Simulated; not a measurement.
# PC5: one candidate of a structure search

Aim: relax a trial structure of PC5 and see where it ends.

Program: an electronic-structure code. Level of theory: DFT PBE, scalar-relativistic, plane waves, PAW. These are calculated values, not measurements.

## 1. The starting structure

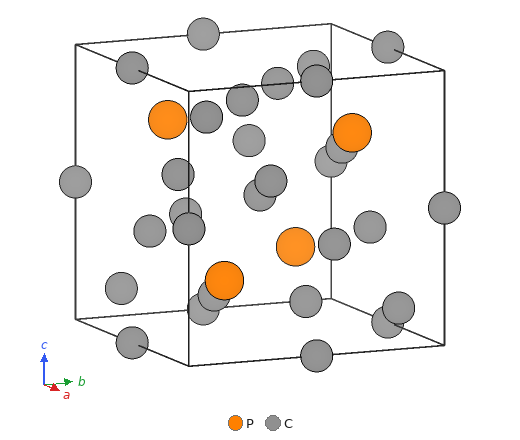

Start, viewed slightly off an axis; phosphorus orange, carbon grey. The cell drawn here is the conventional one.

Structure file:

```cif
data_structure
_symmetry_space_group_name_H-M 'P 1'
_symmetry_Int_Tables_number 1
_cell_length_a 4.9927
_cell_length_b 4.9927
_cell_length_c 4.9927
_cell_angle_alpha 60.000
_cell_angle_beta 60.000
_cell_angle_gamma 60.000
_cell_volume 88.00
loop_
_atom_site_label
_atom_site_type_symbol
_atom_site_fract_x
_atom_site_fract_y
_atom_site_fract_z
_atom_site_occupancy
P1 P 0.25000 0.25000 0.25000 1
C1 C 0.37273 0.87576 0.87576 1
C2 C 0.87576 0.37273 0.87576 1
C3 C 0.87576 0.87576 0.37273 1
C4 C 0.87576 0.87576 0.87576 1
C5 C 0.50000 0.50000 0.50000 1
```

A structure generator made this guess: species swapped into a database cell of Be5Fe (F-43m, No. 216), with C on the Be sites and P on the Fe sites. Its size is a rough estimate.

## 2. The guess as it stands, on a coarse mesh

Input file input.yaml:

```yaml
crystal:
  lattice:
    - [0.0, 3.53039555, 3.53039555]
    - [3.53039555, 0.0, 3.53039555]
    - [3.53039555, 3.53039555, 0.0]
  atoms:
    - { symbol: P, position: [0.25, 0.25, 0.25] }
    - { symbol: C, position: [0.37273282, 0.87575573, 0.87575573] }
    - { symbol: C, position: [0.87575573, 0.37273282, 0.87575573] }
    - { symbol: C, position: [0.87575573, 0.87575573, 0.37273282] }
    - { symbol: C, position: [0.87575573, 0.87575573, 0.87575573] }
    - { symbol: C, position: [0.5, 0.5, 0.5] }
basis:
  ecutwfc: 420
kpoints:
  mp_grid: { grid: [4, 4, 4] }
hamiltonian:
  xc: pbe
scf:
  occupations: { method: gaussian, width: 0.1 }
  lower_state_search: "off"
output:
  forces: true
  stress: true
  eigenvalues: true
```

On the command line:

```console
> dft run input.yaml --threads 1 --pin off --max-ram 2560MiB --backend cpu --events-out ev --progress --plain --runs-dir out
```

What it wrote, shortened:

```text
[...]
SCF converged after 6 iterations
Free energy (F): -1981.770160 eV
[...]
E sigma→0 (E₀):  -1981.753101 eV
Entropy (-TS):   -0.034119 eV (-5.686 meV/atom)
Fermi energy:    3.612872 eV
[...]
--- Forces (eV/Å), atoms counted from 1 ---
  atom   1  P      0.00000000     0.00000000     0.00000000
  atom   2  C      0.12807205    -0.12807205    -0.12807205
  atom   3  C     -0.12807205     0.12807205    -0.12807205
  atom   4  C     -0.12807205    -0.12807205     0.12807205
  atom   5  C      0.12807205     0.12807205     0.12807205
  atom   6  C      0.00000000    -0.00000000    -0.00000000
[...]
--- Stress (GPa, compression-positive) ---
      -25.391783      -0.000000      -0.000000
        0.000000     -25.391783       0.000000
       -0.000000       0.000000     -25.391783
  P = ⅓ Tr σ = -25.3918 GPa (-253.918 kbar)
--- Band table (eV; the first three rows and the last of 8) ---
  k-point 0: bands = ["-9.2259", "-4.6045", "-4.0163", "-3.5441", "-3.5441", "-3.5441", "-0.6861", "0.2391", "0.2391", "0.2391", "2.4043", "2.4043", "2.5287", "2.5287", "2.5287", "6.0304", "6.0304", "6.0304", "6.8175"]
[...]
```

Wall time 1.7 s (1 thread of Arm Neoverse V1, shared host); peak memory 0.28 GiB.

From the probe: pressure -25.4 GPa, largest force 0.22 eV/Å, gap on this mesh none (metal). A cheap, loose relaxation comes first.

## 3. Spin check on a coarse mesh

Input file input.yaml:

```yaml
crystal:
  lattice:
    - [0.0, 3.53039555, 3.53039555]
    - [3.53039555, 0.0, 3.53039555]
    - [3.53039555, 3.53039555, 0.0]
  atoms:
    - { symbol: P, position: [0.25, 0.25, 0.25] }
    - { symbol: C, position: [0.37273282, 0.87575573, 0.87575573], spin: 1.0 }
    - { symbol: C, position: [0.87575573, 0.37273282, 0.87575573], spin: 1.0 }
    - { symbol: C, position: [0.87575573, 0.87575573, 0.37273282], spin: 1.0 }
    - { symbol: C, position: [0.87575573, 0.87575573, 0.87575573], spin: 1.0 }
    - { symbol: C, position: [0.5, 0.5, 0.5], spin: 1.0 }
basis:
  ecutwfc: 420
kpoints:
  mp_grid: { grid: [4, 4, 4] }
hamiltonian:
  xc: pbe
scf:
  occupations: { method: gaussian, width: 0.1 }
  lower_state_search: "off"
output:
  forces: true
  stress: true
  eigenvalues: true
  populations: true
magnetization:
  spin_polarized: true
```

On the command line:

```console
> dft run input.yaml --threads 1 --pin off --max-ram 2560MiB --backend cpu --events-out ev --progress --plain --runs-dir out
```

What it wrote, shortened:

```text
[...]
SCF converged after 33 iterations
Magnetization: -0.0001 μB (12.5000 up, 12.5000 down)
Absolute magnetization: 0.0001 μB (∫|ρ↑−ρ↓|, with the PAW one-centre terms)
Spin contamination: 0.0000 ħ² per cell (⟨S²⟩ above its minimum at these occupations)
[...]
--- Löwdin populations: 6 sites ---
  site symbol       q [e]    m [muB]
     0      P      4.4708    -0.0000
     1      C      4.0925    -0.0000
     2      C      4.0925    -0.0000
     3      C      4.0925    -0.0000
     4      C      4.0925    -0.0000
     5      C      4.0712    -0.0000
  spilling = 0.003524 (of n_electrons = 25.000000)
```

It took 12 s on 1 thread of Arm Neoverse V1, shared host; peak memory 0.3 GiB.

Site by site:

| atom | Löwdin electrons |
| --- | --- |
| P1 | 4.47 |
| C2 | 4.09 |
| C3 | 4.09 |
| C4 | 4.09 |
| C5 | 4.09 |
| C6 | 4.07 |

The same cell is solved with trial moments on C. The largest site moment that stays is 0.00 μB and the cell's total 0.00 μB. The workflow keeps spin only above 0.25 μB on a site, so the next run goes without spin.

(Continued in part 2 of 4.)
